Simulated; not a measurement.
The calculation's input:

```
crystal:
  lattice:
    - [3.925, 0.0, 0.0]
    - [0.0, 3.925, 0.0]
    - [0.0, 0.0, 3.238]
  atoms:
    - { symbol: Pa, position: [0.0, 0.0, 0.0] }
    - { symbol: Pa, position: [0.5, 0.5, 0.5] }
kpoints:
  mp_grid: { grid: [7, 7, 8] }
scf:
  occupations: { method: fermi_dirac, width: 0.1 }
hamiltonian:
  xc: lda
  pseudopotentials: { kind: all_electron, datasets: crystal }
output:
  forces: true
  stress: true
  eigenvalues: true
  elf: true
  volumetric_format: npy
```

Command:

```sh
dft run input.yaml --threads 2 --pin off --max-ram 6144MiB --backend cpu --events-out ev --progress --plain --runs-dir out
```

Below, planes, directions and counts refer to the conventional cell (a = 3.92 Å, b = 3.92 Å, c = 3.24 Å, α = 90.00°, β = 90.00°, γ = 90.00°).

Space group I4/mmm; computed pressure about −8 GPa in this cell.

Theory: the program Kohn-Sham DFT of a periodic cell, LDA, all-electron PAW datasets made for the crystal.

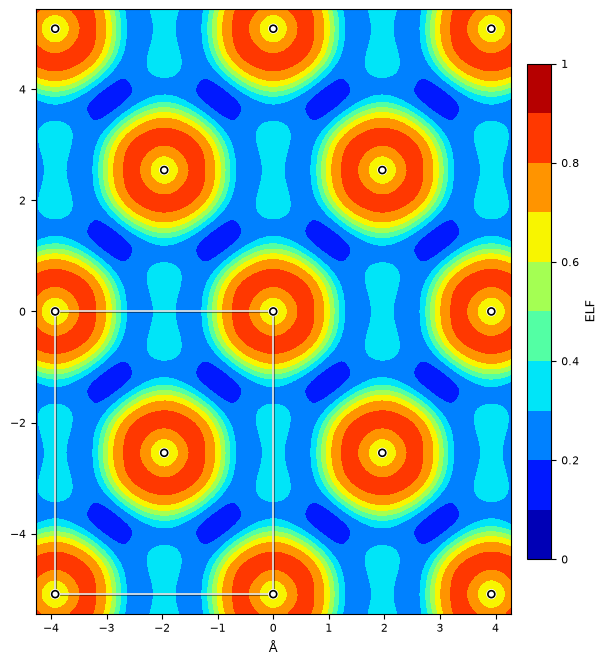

Pa. Electron localisation function on the (101̄) plane of the conventional cell. Circles mark the nuclei in the plane (Pa).

Core electrons are frozen (PAW), and the valence fields are smoothed inside the atomic spheres.

### Read the bonding off the picture.

The section cuts through Pa sites. Pa–Pa (3.21 Å): the ELF is about 0.15 at the midpoint; no localised pair shows between them. The features right at Pa lie inside the PAW spheres, where the map follows smoothed inner orbitals and isn't to be read closely.

### Metal or insulator at this level of theory?

It is gapless in this calculation (a metal or semimetal).

Run time: the run behind this (2 atoms in its input) took 13 s on 2 threads of Intel Xeon Platinum 8259CL (Skylake/Cascade Lake), with a peak memory of 0.54 GiB. The host was shared, and the program was a development build.
